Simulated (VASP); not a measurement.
# Atoms in TiSi₂

TiSi₂ in the orthorhombic space group Cmcm, a = 3.489 Å, b = 13.261 Å and c = 3.532 Å. Cell and atoms were relaxed with LDA in VASP.

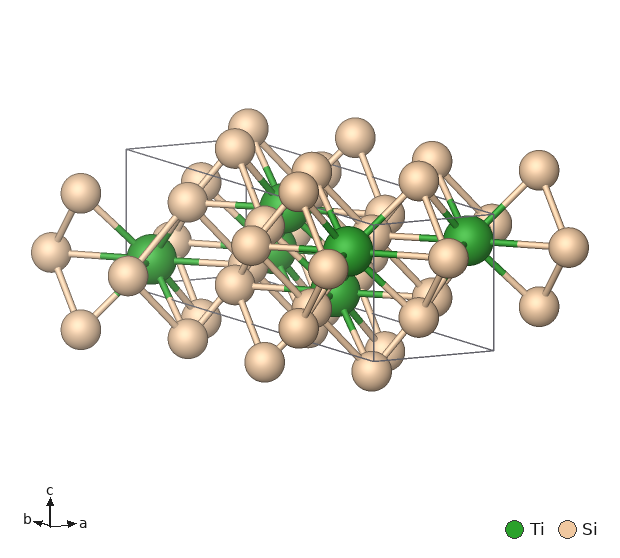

The frame is the conventional cell. Atoms beyond the cell are drawn where they complete the neighbours of those inside.

Around each Ti lie ten Si, eight at 2.55–2.63 Å and two at 2.77 Å. Taken together, the bonds run through the whole crystal in three dimensions.

The conventional cell holds 4 formula units in 163.4 Å³, which makes a density of 4.23 g/cm³. Whether TiSi₂ takes this structure at room conditions isn't tested here.

Run time: 2.9 min on 8 MPI ranks of AMD EPYC 7R43 (Zen 3), shared host (VASP, cell relaxation, LDA, TiSi2, 6 atoms, k-mesh 8×8×8, cutoff 450 eV).
